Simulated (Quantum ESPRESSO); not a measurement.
## How AlP (F-43m) screens a charge (Quantum ESPRESSO)

Aim: the relaxed cell of AlP (F-43m) and its electronic and static dielectric tensors, which screen a charged defect from its periodic copies.

Program: Quantum ESPRESSO 7.5. Level of theory: Quantum ESPRESSO plane-wave DFT, PBEsol, GBRV 1.5 PBEsol potentials. Results are calculated unless marked as measured.

**1. Set-up**

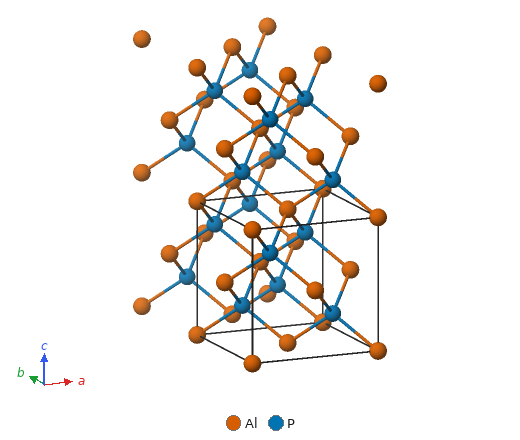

The cell as given, slightly off an axis (aluminium orange, phosphorus blue). 1×2×2 cells are drawn. This picture shows the conventional cell, with its axes. Bonds to atoms that aren't drawn are left out. Some periodic images of atoms are drawn too.

**2. Relaxing cell and atoms**

Linear response needs a structure at rest, so cell and atoms are relaxed first, and a last SCF run takes the basis of the final cell.

Input file pw.in:

```
&CONTROL
  calculation = 'vc-relax'
  prefix = 'pwscf'
  outdir = './tmp'
  pseudo_dir = './pseudo'
  tprnfor = .true.
  tstress = .true.
  disk_io = 'low'
  nstep = 70
  forc_conv_thr = 0.00019
  etot_conv_thr = 0.0001
/
&SYSTEM
  ibrav = 0
  A = 3.86997236
  nat = 2
  ntyp = 2
  ecutwfc = 40
  ecutrho = 324
  nbnd = 8
  occupations = 'fixed'
/
&ELECTRONS
  conv_thr = 2d-09
  electron_maxstep = 100
  mixing_beta = 0.5
/
&IONS
  ion_dynamics = 'bfgs'
/
&CELL
  press_conv_thr = 0.3
/
ATOMIC_SPECIES
Al    26.9815 al_pbesol_v1.uspp.F.UPF
P     30.9738 p_pbesol_v1.5.uspp.F.UPF
CELL_PARAMETERS alat
   0.0000000000    0.7071067815    0.7071067815
   0.7071067815    0.0000000000    0.7071067815
   0.7071067815    0.7071067815    0.0000000000
ATOMIC_POSITIONS alat
Al     0.0000000000    0.0000000000    0.0000000000
P      0.3535533908    0.3535533908    0.3535533908
K_POINTS automatic
8 8 8 0 0 0
```

Started as:

```console
> OMP_NUM_THREADS=1 mpirun -n 4 pw.x -nk 4 -in pw.in > pw.out
```

Output:

```text
[shortened: banners, details of potentials and solvers, and blank lines are left out]
     Message from routine setup:
     using ibrav=0 with symmetry is DISCOURAGED, use correct ibrav instead
     K-points division:     npool     =       4
     G-vector sticks info
     bravais-lattice index     =            0
     lattice parameter (alat)  =       7.3132  a.u.
     unit-cell volume          =     276.5701 (a.u.)^3
     number of atoms/cell      =            2
     number of atomic types    =            2
     number of electrons       =         8.00
     number of Kohn-Sham states=            8
     kinetic-energy cutoff     =      40.0000  Ry
     charge density cutoff     =     324.0000  Ry
     scf convergence threshold =      2.0E-09
     mixing beta               =       0.5000
     number of iterations used =            8  plain     mixing
     energy convergence thresh.=      1.0E-04
     force convergence thresh. =      1.9E-04
     press convergence thresh. =      3.0E-01
     Exchange-correlation= SLA  PW   PSX  PSC
                           (   1   4  10   8   0   0   0)
     nstep                     =           70
     crystal axes: (cart. coord. in units of alat)
               a(1) = (   0.000000   0.707107   0.707107 )
               a(2) = (   0.707107   0.000000   0.707107 )
               a(3) = (   0.707107   0.707107   0.000000 )
     PseudoPot. # 1 for Al read from file:
     al_pbesol_v1.uspp.F.UPF
     Pseudo is Ultrasoft + core correction, Zval =  3.0
[...]
PseudoPot. # 2 for P  read from file:
     p_pbesol_v1.5.uspp.F.UPF
     Pseudo is Ultrasoft + core correction, Zval =  5.0
[...]
atomic species   valence    mass     pseudopotential
     Al                3.00    26.98150     Al( 1.00)
     P                 5.00    30.97380     P ( 1.00)
     24 Sym. Ops. (no inversion) found
     site n.     atom                  positions (alat units)
         1        Al     tau(   1) = (   0.0000000   0.0000000   0.0000000  )
         2        P      tau(   2) = (   0.3535534   0.3535534   0.3535534  )
     number of k points=    29
                       cart. coord. in units 2pi/alat
        k(    1) = (   0.0000000   0.0000000   0.0000000), wk =   0.0039062
        k(    2) = (   0.0883883   0.0883883  -0.0883883), wk =   0.0312500
[...]
Dense  grid:    27317 G-vectors     FFT dimensions: (  45,  45,  45)
     Smooth grid:     9409 G-vectors     FFT dimensions: (  30,  30,  30)
     starting charge       7.9975, renormalised to       8.0000
     Self-consistent Calculation
     iteration #  1     ecut=    40.00 Ry     beta= 0.50
     total energy              =     -22.21531478 Ry
     estimated scf accuracy    <       0.08724297 Ry
     iteration #  2     ecut=    40.00 Ry     beta= 0.50
[...]
total energy              =     -22.22739523 Ry
     estimated scf accuracy    <       0.00000004 Ry
     iteration #  7     ecut=    40.00 Ry     beta= 0.50
[...]
k = 0.0000 0.0000 0.0000 (  1243 PWs)   bands (ev):
    -6.6160   4.8935   4.8935   4.8935   8.0013   9.3652   9.3652   9.3652
          k = 0.0884 0.0884-0.0884 (  1209 PWs)   bands (ev):
    -6.4436   3.6477   4.7425   4.7425   8.4489   9.6489   9.6489   9.8608
     [... the bands of further k-points are left out ...]
     highest occupied, lowest unoccupied level (ev):     4.8935    6.3486
!    total energy              =     -22.22739530 Ry
     estimated scf accuracy    <          5.9E-10 Ry
[...]
convergence has been achieved in   7 iterations
     Forces acting on atoms (cartesian axes, Ry/au):
     atom    1 type  1   force =     0.00000000   -0.00000000   -0.00000000
     atom    2 type  2   force =     0.00000000    0.00000000    0.00000000
     Total force =     0.000000     Total SCF correction =     0.000000
          total   stress  (Ry/bohr**3)                   (kbar)     P=       -2.55
  -0.00001736   0.00000000   0.00000000           -2.55        0.00        0.00
   0.00000000  -0.00001736   0.00000000            0.00       -2.55        0.00
[...]
number of scf cycles    =   1
     number of bfgs steps    =   0
     enthalpy           new  =     -22.2273952963 Ry
     new trust radius        =       0.0014431110 bohr
[...]
new unit-cell volume =    276.21024 a.u.^3 (    40.93014 Ang^3 )
[...]
CELL_PARAMETERS (alat=  7.31318787)
   0.000000000   0.706799984   0.706799984
   0.706799984   0.000000000   0.706799984
[...]
ATOMIC_POSITIONS (alat)
Al               0.0000000000       -0.0000000000       -0.0000000000
P                0.3533999919        0.3533999919        0.3533999919
[...]
Self-consistent Calculation
[...]
k = 0.0000 0.0000 0.0000 (  1243 PWs)   bands (ev):
[...]
k = 0.0885 0.0885-0.0885 (  1209 PWs)   bands (ev):
[...]
[... the bands of further k-points are left out ...]
     highest occupied, lowest unoccupied level (ev):     4.9217    6.3710
!    total energy              =     -22.22740239 Ry
[...]
convergence has been achieved in   5 iterations
     Forces acting on atoms (cartesian axes, Ry/au):
[...]
Total force =     0.000000     Total SCF correction =     0.000000
          total   stress  (Ry/bohr**3)                   (kbar)     P=        0.00
[...]
bfgs converged in   3 scf cycles and   2 bfgs steps
[...]
End of BFGS Geometry Optimization
     Final enthalpy           =     -22.2274023876 Ry
[...]
new unit-cell volume =    275.75345 a.u.^3 (    40.86245 Ang^3 )
[...]
CELL_PARAMETERS (alat=  7.31318787)
[...]
ATOMIC_POSITIONS (alat)
[...]
Self-consistent Calculation
[...]
End of self-consistent calculation
          k = 0.0000 0.0000 0.0000 (  1243 PWs)   bands (ev):
    -6.6050   4.9217   4.9217   4.9217   8.0542   9.3973   9.3973   9.3973
          k = 0.0885 0.0885-0.0885 (  1203 PWs)   bands (ev):
    -6.4319   3.6749   4.7703   4.7703   8.4943   9.6818   9.6818   9.9008
     [... the bands of further k-points are left out ...]
     highest occupied, lowest unoccupied level (ev):     4.9217    6.3710
!    total energy              =     -22.22740182 Ry
[...]
The total energy is the sum of the following terms:
     one-electron contribution =       3.49519428 Ry
     hartree contribution      =       1.83179028 Ry
     xc contribution           =     -10.13863378 Ry
     ewald contribution        =     -17.41575260 Ry
     convergence has been achieved in  10 iterations
     Forces acting on atoms (cartesian axes, Ry/au):
     atom    1 type  1   force =     0.00000000   -0.00000000    0.00000000
     atom    2 type  2   force =    -0.00000000    0.00000000   -0.00000000
     Total force =     0.000000     Total SCF correction =     0.000000
          total   stress  (Ry/bohr**3)                   (kbar)     P=        0.00
   0.00000002  -0.00000000  -0.00000000            0.00       -0.00       -0.00
  -0.00000000   0.00000002  -0.00000000           -0.00        0.00       -0.00
[...]
JOB DONE.
```

Run time: 8.5 s. Hardware: 4 MPI ranks of Arm Neoverse V1, shared host; peak memory 0.32 GiB.

The volume goes from 40.98 to 40.86 Å³, a change of -0.3 %.

**3. Response to a field and to displacements**

After an SCF run on the relaxed cell, ph.x solves the response to a uniform field (electronic tensor, Born charges) and to each displacement at the zone centre; dynmat.x imposes the sum rule and adds the polar modes' share, which gives the static tensor.

Input file pw.in:

```
&CONTROL
  calculation = 'scf'
  prefix = 'pwscf'
  outdir = './tmp'
  pseudo_dir = './pseudo'
  tprnfor = .true.
  disk_io = 'low'
/
&SYSTEM
  ibrav = 0
  A = 3.86615966
  nat = 2
  ntyp = 2
  ecutwfc = 40
  ecutrho = 324
  nbnd = 8
  occupations = 'fixed'
/
&ELECTRONS
  conv_thr = 2d-09
  electron_maxstep = 100
  mixing_beta = 0.5
/
ATOMIC_SPECIES
Al    26.9815 al_pbesol_v1.uspp.F.UPF
P     30.9738 p_pbesol_v1.5.uspp.F.UPF
CELL_PARAMETERS alat
   0.0000000000    0.7071067820    0.7071067820
   0.7071067820    0.0000000000    0.7071067820
   0.7071067820    0.7071067820    0.0000000000
ATOMIC_POSITIONS alat
Al     0.0000000000    0.0000000000    0.0000000000
P      0.3535533911    0.3535533911    0.3535533911
K_POINTS automatic
8 8 8 0 0 0
```

Input file ph.in:

```
dielectric tensors
&INPUTPH
  prefix = 'pwscf'
  outdir = './tmp'
  tr2_ph = 1d-15
  epsil = .true.
  trans = .true.
  fildyn = 'dyn'
  alpha_mix(1) = 0.5
/
0.0 0.0 0.0
```

Input file dynmat.in:

```
&INPUT
  fildyn = 'dyn'
  asr = 'crystal'
  lperm = .true.
/
```

Started as:

```console
> OMP_NUM_THREADS=1 mpirun -n 4 pw.x -nk 4 -in pw.in > pw.out
> OMP_NUM_THREADS=1 mpirun -n 4 ph.x -nk 4 -in ph.in > ph.out
> OMP_NUM_THREADS=1 dynmat.x -in dynmat.in > dynmat.out
```

Output:

```text
[shortened: banners, details of potentials and solvers, and blank lines are left out]
[banner, memory and clock lines left out]
     ./tmp/pwscf.save/
     IMPORTANT: XC functional enforced from input :
     Exchange-correlation= PBESOL
                           (   1   4  10   8   0   0   0)
     Any further DFT definition will be discarded
     Please, verify this is what you really want
     G-vector sticks info
     Number and degeneracy of irreps per q-point
       N         xq(1)         xq(2)         xq(3)   N irreps
       1   0.000000000   0.000000000   0.000000000       2
        3   3
     Calculation of q =    0.0000000   0.0000000   0.0000000
     dielectric tensors
     bravais-lattice index     =            0
     lattice parameter (alat)  =       7.3060  a.u.
     unit-cell volume          =     275.7535 (a.u.)^3
     number of atoms/cell      =            2
     number of atomic types    =            2
     kinetic-energy cut-off    =      40.0000  Ry
     charge density cut-off    =     324.0000  Ry
     convergence threshold     =      1.0E-15
     beta                      =       0.5000
     number of iterations used =            4
     Exchange-correlation= PBESOL
                           (   1   4  10   8   0   0   0)
     crystal axes: (cart. coord. in units of alat)
               a(1) = (  0.0000  0.7071  0.7071 )
               a(2) = (  0.7071  0.0000  0.7071 )
               a(3) = (  0.7071  0.7071  0.0000 )
     Atoms inside the unit cell:
     site n.  atom      mass           positions (alat units)
        1  Al     26.9815   tau(    1) = (    0.00000    0.00000    0.00000  )
        2  P      30.9738   tau(    2) = (    0.35355    0.35355    0.35355  )
     Computing dynamical matrix for
                    q = (   0.0000000   0.0000000   0.0000000 )
     25 Sym.Ops. (with q -> -q+G )
     G cutoff =  438.0691  (  27317 G-vectors)     FFT grid: ( 45, 45, 45)
     G cutoff =  216.3304  (   9409 G-vectors)  smooth grid: ( 30, 30, 30)
     number of k points=    29
                       cart. coord. in units 2pi/alat
        k(    1) = (   0.0000000   0.0000000   0.0000000), wk =   0.0039062
        k(    2) = (   0.0883883   0.0883883  -0.0883883), wk =   0.0312500
[...]
PseudoPot. # 1 for Al read from file:
     al_pbesol_v1.uspp.F.UPF
     Pseudo is Ultrasoft + core correction, Zval =  3.0
[...]
PseudoPot. # 2 for P  read from file:
     p_pbesol_v1.5.uspp.F.UPF
     Pseudo is Ultrasoft + core correction, Zval =  5.0
[...]
Mode symmetry, T_d (-43m)  point group:
     Electric field:
     Dielectric constant
     Born effective charges as d Force / d E
     Atomic displacements:
     There are    2 irreducible representations
     Representation     1      3 modes -  To be done
     Representation     2      3 modes -  To be done
     Alpha used in Ewald sum =   2.8000
     Electric Fields Calculation
      thresh= 1.000E-02 alpha_mix =  0.500 |ddv_scf|^2 =  2.135E-07
      thresh= 4.620E-05 alpha_mix =  0.500 |ddv_scf|^2 =  4.263E-09
      thresh= 6.529E-06 alpha_mix =  0.500 |ddv_scf|^2 =  6.093E-10
      thresh= 2.468E-06 alpha_mix =  0.500 |ddv_scf|^2 =  3.862E-12
      thresh= 1.965E-07 alpha_mix =  0.500 |ddv_scf|^2 =  7.309E-14
      thresh= 2.704E-08 alpha_mix =  0.500 |ddv_scf|^2 =  1.897E-15
      thresh= 4.356E-09 alpha_mix =  0.500 |ddv_scf|^2 =  6.730E-17
     End of electric fields calculation
          Dielectric constant in cartesian axis
          (       8.581724298       0.000000000       0.000000000 )
          (       0.000000000       8.581724298       0.000000000 )
          (       0.000000000       0.000000000       8.581724298 )
          Effective charges (d Force / dE) in cartesian axis without acoustic sum rule applied (asr)
           atom    1  Al    Mean Z*:        2.21903
      Ex  (        2.21903       -0.00000        0.00000 )
      Ey  (       -0.00000        2.21903       -0.00000 )
      Ez  (        0.00000       -0.00000        2.21903 )
           atom    2  P     Mean Z*:       -2.26901
      Ex  (       -2.26901        0.00000        0.00000 )
      Ey  (        0.00000       -2.26901       -0.00000 )
      Ez  (        0.00000       -0.00000       -2.26901 )
          Effective charges Sum: Mean:       -0.04998
             -0.04998        0.00000        0.00000
              0.00000       -0.04998       -0.00000
[...]
Effective charges (d Force / dE) in cartesian axis with asr applied:
           atom    1  Al    Mean Z*:        2.24402
      E*x (        2.24402       -0.00000       -0.00000 )
      E*y (       -0.00000        2.24402        0.00000 )
      E*z (       -0.00000        0.00000        2.24402 )
           atom    2  P     Mean Z*:       -2.24402
      E*x (       -2.24402        0.00000        0.00000 )
      E*y (        0.00000       -2.24402       -0.00000 )
      E*z (        0.00000       -0.00000       -2.24402 )
     Representation #   1 modes #   1   2   3
     Self-consistent Calculation
[...]
Self-consistent Calculation
      thresh= 1.000E-02 alpha_mix =  0.500 |ddv_scf|^2 =  7.678E-09
      thresh= 8.762E-06 alpha_mix =  0.500 |ddv_scf|^2 =  1.788E-09
      thresh= 4.229E-06 alpha_mix =  0.500 |ddv_scf|^2 =  1.124E-11
      thresh= 3.352E-07 alpha_mix =  0.500 |ddv_scf|^2 =  4.005E-13
      thresh= 6.328E-08 alpha_mix =  0.500 |ddv_scf|^2 =  2.367E-14
      thresh= 1.538E-08 alpha_mix =  0.500 |ddv_scf|^2 =  2.935E-16
     End of self-consistent calculation
     Convergence has been achieved
     Number of q in the star =    1
     List of q in the star:
          1   0.000000000   0.000000000   0.000000000
          Dielectric constant in cartesian axis
          (       8.581724298       0.000000000       0.000000000 )
          (       0.000000000       8.581724298       0.000000000 )
          (       0.000000000       0.000000000       8.581724298 )
          Effective charges (d Force / dE) in cartesian axis without acoustic sum rule applied (asr)
           atom    1  Al    Mean Z*:        2.21903
      Ex  (        2.21903       -0.00000        0.00000 )
      Ey  (       -0.00000        2.21903       -0.00000 )
      Ez  (        0.00000       -0.00000        2.21903 )
           atom    2  P     Mean Z*:       -2.26901
      Ex  (       -2.26901        0.00000        0.00000 )
      Ey  (        0.00000       -2.26901       -0.00000 )
      Ez  (        0.00000       -0.00000       -2.26901 )
          Effective charges Sum: Mean:       -0.04998
             -0.04998        0.00000        0.00000
              0.00000       -0.04998       -0.00000
[...]
Effective charges (d Force / dE) in cartesian axis with asr applied:
           atom    1  Al    Mean Z*:        2.24402
      E*x (        2.24402       -0.00000       -0.00000 )
      E*y (       -0.00000        2.24402        0.00000 )
      E*z (       -0.00000        0.00000        2.24402 )
           atom    2  P     Mean Z*:       -2.24402
      E*x (       -2.24402        0.00000        0.00000 )
      E*y (        0.00000       -2.24402       -0.00000 )
      E*z (        0.00000       -0.00000       -2.24402 )
     Diagonalizing the dynamical matrix
     q = (    0.000000000   0.000000000   0.000000000 )
 **************************************************************************
     freq (    1) =      -0.103160 [THz] =      -3.441052 [cm-1]
     freq (    2) =      -0.103160 [THz] =      -3.441052 [cm-1]
     freq (    3) =      -0.103160 [THz] =      -3.441052 [cm-1]
     freq (    4) =      13.042200 [THz] =     435.040953 [cm-1]
     freq (    5) =      13.042200 [THz] =     435.040953 [cm-1]
     freq (    6) =      13.042200 [THz] =     435.040953 [cm-1]
 **************************************************************************
     Mode symmetry, T_d (-43m)  point group:
     freq (   1-   3) =         -3.4  [cm-1]   --> T_2  G_15 P_4   I+R
     freq (   4-   6) =        435.0  [cm-1]   --> T_2  G_15 P_4   I+R
     INITIALIZATION:
     DIELECTRIC CONSTANT AND EFFECTIVE CHARGES:
     DYNAMICAL MATRIX:
      Additional routines
```

Elapsed: 34 s, on 4 MPI ranks; peak memory 0.44 GiB; 2.3 min of CPU time.

dynmat.x ends with

```
# mode   [cm-1]    [THz]      IR
    1      0.00    0.0000    0.0000
    2      0.00    0.0000    0.0000
    3      0.00    0.0000    0.0000
    4    435.05   13.0423    8.0566
    5    435.05   13.0423    8.0566
    6    435.05   13.0423    8.0566

Electronic dielectric permittivity tensor (relative, adimensional)
         8.581724    0.000000    0.000000
         0.000000    8.581724    0.000000
         0.000000    0.000000    8.581724

 ... with zone-center polar mode contributions
        10.803570    0.000000    0.000000
         0.000000   10.803570    0.000000
         0.000000    0.000000   10.803570
```

Electronic dielectric tensor:

```
8.58 0.00 0.00
0.00 8.58 0.00
0.00 0.00 8.58
```

Static dielectric tensor:

```
10.80  0.00  0.00
 0.00 10.80  0.00
 0.00  0.00 10.80
```

Optical modes at the zone centre without the long-range field (cm⁻¹): 435, 435, 435.

**4. Outcome**

| Property | Result |
| --- | --- |
| electronic dielectric constant, mean | 8.58 |
| static dielectric constant, mean | 10.80 |
| lowest optical mode | 435 cm⁻¹ |
| highest optical mode without the long-range field | 435 cm⁻¹ |

The electrons alone screen by 8.58 on average and the ions raise this to 10.80, so the ions give 21 % of the static constant. All optical modes are real, so the cell is stable against zone-centre distortions; other wavevectors weren't tested. A semilocal functional tends to give too large an electronic constant, the mesh wasn't converged for it, and all is harmonic and at 0 K.

[Logs are printed without paths, hosts, clocks, repeated set-up lines and the standing remarks that a program may print on its own settings, such as how far it seeks lower states.]

[Hosts, paths, dates, database ids (printed as entryN), source tags and the programs' standing remarks are cut or masked in the printed files.]
